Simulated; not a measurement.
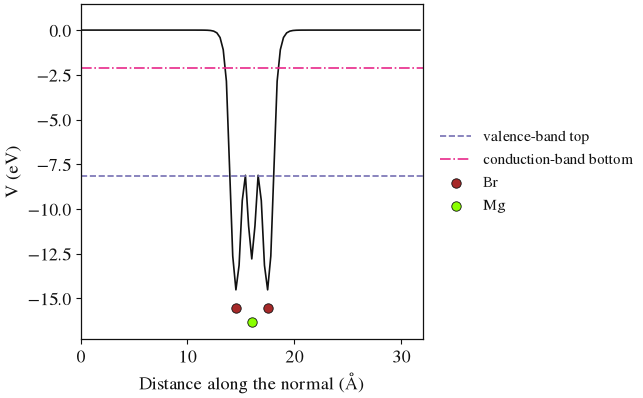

Plane-averaged electrostatic potential energy of an electron across the slab; circles at the bottom mark the heights of the atoms. System: MgBr₂ (slab), 3 atoms in the cell. DFT HSE06+D3(BJ), scalar-relativistic, plane waves, PAW, no spin polarisation, 6×6×1 k mesh, 420 eV cutoff, Gaussian smearing of 0.02 eV.

From the vacuum level at the right face the ionisation potential is 8.16 eV and the electron affinity 2.10 eV; the left face gives the same. The slab's gap, their difference before rounding, is 6.06 eV. The two vacuum levels agree, so the slab has no net dipole along its normal. The outermost atoms are 3.0 Å apart, which leaves 29.0 Å of vacuum in a cell 32.0 Å high.

Time and hardware: the HSE06+D3(BJ) single point behind this (3 atoms in its input) took 12 min of wall time on 2 threads (processor not recorded). The program was a development build.
